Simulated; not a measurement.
# C₂H₅FGe: a spread of methods and bases, part 2 of 2

Gaussian basis; the settings change from run to run. The steps go on from the part before.

**7. wB97M-V/cc-pVTZ-DK**

Options: charge +1, multiplicity 2, atoms shaken by 0.15 Å.

in.yaml

```yaml
crystal:
  periodic: [false, false, false]
  atoms:
    - {symbol: C, position_ang: [0.585875, 1.472382, -0.636714]}
    - {symbol: C, position_ang: [0.679509, 0.045519, -0.675615]}
    - {symbol: F, position_ang: [1.370330, -0.493637, -1.401078]}
    - {symbol: Ge, position_ang: [-0.480608, -1.295655, 0.716311]}
    - {symbol: H, position_ang: [1.391118, 2.122463, -0.959056]}
    - {symbol: H, position_ang: [-0.045877, 2.130765, 0.138242]}
    - {symbol: H, position_ang: [-1.697192, -1.738810, -0.315471]}
    - {symbol: H, position_ang: [0.107964, -1.774853, 1.895464]}
    - {symbol: H, position_ang: [-1.713947, 0.142881, 1.273299]}
basis:
  gaussian: {orbitals: cc-pVTZ-DK}
total_charge: 1
magnetization: {spin_polarized: true, initial_magnetization: 1}
hamiltonian: {xc: {name: wB97M-V}}
```

Command:

```
dft run in.yaml --threads 4 --pin off --events-out ev --progress --plain --max-ram 10444MiB
```

The program printed, shortened:

```text
Functional definition: wB97M-V
  name "wB97M-V"
  cite "Mardirossian & Head-Gordon, J. Chem. Phys. 144, 214110 (2016) doi:10.1063/1.4952647"
  cite "Becke, J. Chem. Phys. 107, 8554 (1997) doi:10.1063/1.475007"
  cite "Vydrov & Van Voorhis, J. Chem. Phys. 133, 244103 (2010) doi:10.1063/1.3521275"
  # Of w^i u^j: cxij and so on, Table III.
[...]
  gx(w, u) = 1 - cx + cx01*u + cx10*w
  gss(w, u) = css00 + css04*u^4 + css10*w + css20*w^2 + css43*w^4*u^3
  gos(w, u) = cos00 + cos10*w + (cos20 + cos21*u)*w^2 + (cos60 + cos61*u)*w^6
[...]
      + integral(e_c_pw_mod_opposite_spin*gos(b97_w_opposite, b97_u_opposite)) + vv10(b, c)
1179 factors; their error is unknown
281 factors; integrals over basis functions are off by at most 1.4e-5 eV
[...]
mean field -61968.21445563 eV, -2277.2898776799 hartree, gradient 1.8e-5 eV, S^2 0.756459; 2 other end points of the search recorded, 0 dependent functions left out
reference -61968.21450447 eV, -2277.2898794749 hartree; 29, 28 occupied and 174, 175 virtual orbitals, 1179 factors
Total energy: -61968.21450447 eV, -2277.2898794749 hartree
Relativity: scalar
```

It took 19 s on 4 threads of Arm Neoverse V1, shared host; peak memory 0.92 GiB.

⟨S²⟩ 0.756.

**8. r2SCAN/cc-pVDZ**

This run has charge +1, multiplicity 2, a grid of angular degree 47, a point charge of -1.00 e beside it, the search for lower states set to off.

in.yaml

```yaml
crystal:
  periodic: [false, false, false]
  atoms:
    - {symbol: C, position_ang: [0.637050, 1.392422, -0.495079]}
    - {symbol: C, position_ang: [0.560034, 0.073972, -0.443736]}
    - {symbol: F, position_ang: [1.436157, -0.669263, -1.154034]}
    - {symbol: Ge, position_ang: [-0.723995, -0.983702, 0.580435]}
    - {symbol: H, position_ang: [1.388998, 1.892107, -1.095725]}
    - {symbol: H, position_ang: [-0.060857, 1.994110, 0.071016]}
    - {symbol: H, position_ang: [-1.538829, -1.861905, -0.378935]}
    - {symbol: H, position_ang: [0.031203, -1.877885, 1.573261]}
    - {symbol: H, position_ang: [-1.641361, -0.006256, 1.325897]}
basis:
  gaussian: {orbitals: cc-pVDZ, final_grid: {core_spheres: 20, valence_spheres: 16, degree: 47}, point_charges: [{charge: -1.00, position_ang: [4.454, -0.598, -0.631]}]}
total_charge: 1
magnetization: {spin_polarized: true, initial_magnetization: 1}
hamiltonian: {xc: {name: r2SCAN}}
scf: {lower_state_search: off}
```

Launched as before.

The program printed, shortened:

```text
Functional definition: r2SCAN
  name "r2SCAN"
  cite "Furness, Kaplan, Ning, Perdew & Sun, J. Phys. Chem. Lett. 11, 8208 (2020) doi:10.1021/acs.jpclett.0c02405"
  cite "Furness, Kaplan, Ning, Perdew & Sun, J. Phys. Chem. Lett. 11, 9248 (2020) doi:10.1021/acs.jpclett.0c03077"
  parent r2scan
[...]
1161 factors; their error is unknown
[...]
mean field -61379.46973157 eV, -2255.6539081365 hartree, gradient 3.5e-6 eV, S^2 0.754311; 0 other end points of the search recorded, 0 dependent functions left out
reference -61379.46974211 eV, -2255.6539085237 hartree; 29, 28 occupied and 65, 66 virtual orbitals, 1161 factors
Total energy: -61379.46974211 eV, -2255.6539085237 hartree
Checks for a lower state left out: stability, starts, cluster_reference, orbital_swaps, neighbouring_geometries, increment
```

It took 2.7 s on 4 threads of Arm Neoverse V1, shared host; peak memory 0.4 GiB.

⟨S²⟩ 0.754.

**9. RPA/def2-TZVPP**

Set apart from the defaults: multiplicity 3, restricted open-shell orbitals, atoms shaken by 0.08 Å, relativity set to none.

in.yaml

```yaml
crystal:
  periodic: [false, false, false]
  atoms:
    - {symbol: C, position_ang: [0.773120, 1.308320, -0.315049]}
    - {symbol: C, position_ang: [0.677681, 0.173401, -0.469479]}
    - {symbol: F, position_ang: [1.505991, -0.749178, -1.316753]}
    - {symbol: Ge, position_ang: [-0.821877, -0.978066, 0.599527]}
    - {symbol: H, position_ang: [1.406826, 1.968407, -1.063245]}
    - {symbol: H, position_ang: [-0.072025, 1.974775, 0.108484]}
    - {symbol: H, position_ang: [-1.553082, -1.858737, -0.347740]}
    - {symbol: H, position_ang: [0.011107, -1.821587, 1.500123]}
    - {symbol: H, position_ang: [-1.566658, -0.030206, 1.246437]}
basis:
  gaussian: {orbitals: def2-TZVPP}
magnetization: {spin_polarized: false, initial_magnetization: 2}
hamiltonian: {xc: {name: PBE0}, pseudopotentials: {relativity: none}}
correlation: {method: rpa}
```

The command is unchanged.

The program printed, shortened:

```text
Functional definition: PBE0
  name "PBE0"
  cite "Adamo & Barone, J. Chem. Phys. 110, 6158 (1999) doi:10.1063/1.478522"
  cite "Perdew, Burke & Ernzerhof, Phys. Rev. Lett. 77, 3865 (1996) doi:10.1103/PhysRevLett.77.3865"
  parent pbe
[...]
1295 factors; integrals over basis functions are off by at most 1.0e-3 eV
[...]
mean field -61370.28702354 eV, -2255.3164498407 hartree, gradient 4.2e-6 eV, S^2 2.000000; 8 other end points of the search recorded, 0 dependent functions left out
[...]
12 core orbitals not correlated: weight in the atoms' cores, before any rotation towards them, 1.000 or more for the frozen orbitals, at most 0.000 for the correlated occupied ones
reference -61309.87118808 eV, -2253.0962088386 hartree; 18, 16 occupied and 181, 183 virtual orbitals, 1295 factors
Total energy: -61343.43601939 eV, -2254.3296936384 hartree
```

Run time: 52 s. Hardware: 4 threads of Arm Neoverse V1, shared host; peak memory 0.76 GiB.

**10. wPBEh/def2-TZVPP**

This run has unrestricted orbitals, atoms shaken by 0.15 Å, the search for lower states set to off.

in.yaml

```yaml
crystal:
  periodic: [false, false, false]
  atoms:
    - {symbol: C, position_ang: [0.554275, 1.460244, -0.643388]}
    - {symbol: C, position_ang: [0.706729, 0.063956, -0.421508]}
    - {symbol: F, position_ang: [1.336046, -0.635265, -1.315666]}
    - {symbol: Ge, position_ang: [-0.664049, -0.893056, 0.691650]}
    - {symbol: H, position_ang: [1.411245, 1.722916, -1.142831]}
    - {symbol: H, position_ang: [-0.099915, 1.807928, 0.142751]}
    - {symbol: H, position_ang: [-1.581549, -1.899031, -0.140997]}
    - {symbol: H, position_ang: [-0.008190, -2.080723, 1.430723]}
    - {symbol: H, position_ang: [-1.685925, -0.001086, 1.204490]}
basis:
  gaussian: {orbitals: def2-TZVPP}
magnetization: {spin_polarized: true, initial_magnetization: 0}
hamiltonian: {xc: {name: wPBEh}}
scf: {lower_state_search: off}
output: {forces: true}
```

Launched as before.

The program printed, shortened:

```text
Functional definition: wPBEh
  name "wPBEh"
  cite "Heyd, Scuseria & Ernzerhof, J. Chem. Phys. 118, 8207 (2003) doi:10.1063/1.1564060"
  cite "Krukau, Vydrov, Izmaylov & Scuseria, J. Chem. Phys. 125, 224106 (2006) doi:10.1063/1.2404663"
  cite "Heyd & Scuseria, J. Chem. Phys. 120, 7274 (2004) doi:10.1063/1.1668634"
  cite "Ernzerhof & Perdew, J. Chem. Phys. 109, 3313 (1998) doi:10.1063/1.476928"
  cite "Perdew, Burke & Ernzerhof, Phys. Rev. Lett. 77, 3865 (1996) doi:10.1103/PhysRevLett.77.3865"
  parent pbe
[...]
1212 factors; their error is unknown
105 factors; integrals over basis functions are off by at most 4.8e-7 eV
[...]
mean field -61377.85809678 eV, -2255.5946816501 hartree, gradient 3.3e-6 eV, S^2 0.000000; 0 other end points of the search recorded, 0 dependent functions left out
[...]
Atom 0 at     0.554275     1.460244    -0.643388 Å, force    -0.403510    -6.419480     3.016716 eV/Å
Atom 1 at     0.706729     0.063956    -0.421508 Å, force    -3.686154     3.870206    -0.247438 eV/Å
Atom 2 at     1.336046    -0.635265    -1.315666 Å, force     1.543804    -1.114640    -0.548950 eV/Å
Atom 3 at    -0.664049    -0.893056     0.691650 Å, force     0.938661    -2.505507    -1.857418 eV/Å
Atom 4 at     1.411245     1.722916    -1.142831 Å, force     1.326270     2.278557    -1.571164 eV/Å
Atom 5 at    -0.099915     1.807928     0.142751 Å, force     0.401324     1.378290    -0.352808 eV/Å
Atom 6 at    -1.581549    -1.899031    -0.140997 Å, force     0.423427     0.686153    -0.218022 eV/Å
Atom 7 at    -0.008190    -2.080723     1.430723 Å, force     0.111578     0.635379     0.669338 eV/Å
Atom 8 at    -1.685925    -0.001086     1.204490 Å, force    -0.655400     1.191044     1.109746 eV/Å
Dipole moment:    -0.037057     0.157861     0.225334 e Å
Checks for a lower state left out: stability, starts, cluster_reference, orbital_swaps, neighbouring_geometries, increment
```

It took 4 s on 4 threads of Arm Neoverse V1, shared host; peak memory 0.64 GiB.

Largest force 7.104 eV/Å, dipole 1.33 D, ⟨S²⟩ 0.000.

**11. All runs side by side**

```tsv
level	charge	multiplicity	geometry	functions	energy (eV)	time
SVWN5/cc-pVDZ	0	1	relaxed	94	-61265.273	1.9 s
SVWN5/cc-pVDZ	0	3	relaxed	94	-61260.588	1.3 s
PBE/def2-mTZVP	0	1	relaxed	108	-61377.099	0.85 s
CAM-B3LYP/def2-SVPD	0	1	scaled	141	-61372.063	2.8 s
B2PLYP/def2-SVPD	0	3	shaken	141	-61358.869	38 s
wB97M-V/cc-pVTZ-DK	1	2	shaken	203	-61968.215	19 s
r2SCAN/cc-pVDZ	1	2	relaxed, point charge	94	-61379.470	2.7 s
RPA/def2-TZVPP	0	3	shaken	211	-61343.436	52 s
wPBEh/def2-TZVPP	0	1	shaken	211	-61377.858	4 s
```

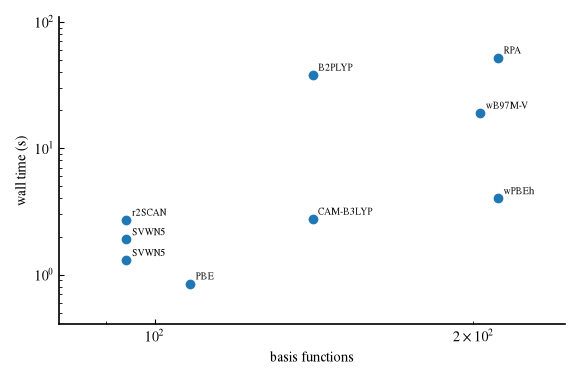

Wall time against the number of basis functions (shared host).

**12. What came out**

The summary covers parts 1 to 2.

| quantity | value |
| --- | --- |
| runs | 9 |
| quickest | PBE/def2-mTZVP, 0.85 s |
| slowest | RPA/def2-TZVPP, 52 s |
| spread of total energies, same state and geometry | 111.8 eV |

RPA/def2-TZVPP took 61 times as long as PBE/def2-mTZVP. The jobs differ in tasks and options as well as level. Total energies at one charge and spin differ by 112 eV between levels, so only differences within one level mean anything. At the PBE0-D4/def2-TZVP geometry and in the same state, the sound runs without point charges leave forces up to 0.87 eV/Å (SVWN5/cc-pVDZ), against 7.1 eV/Å where the atoms were moved.
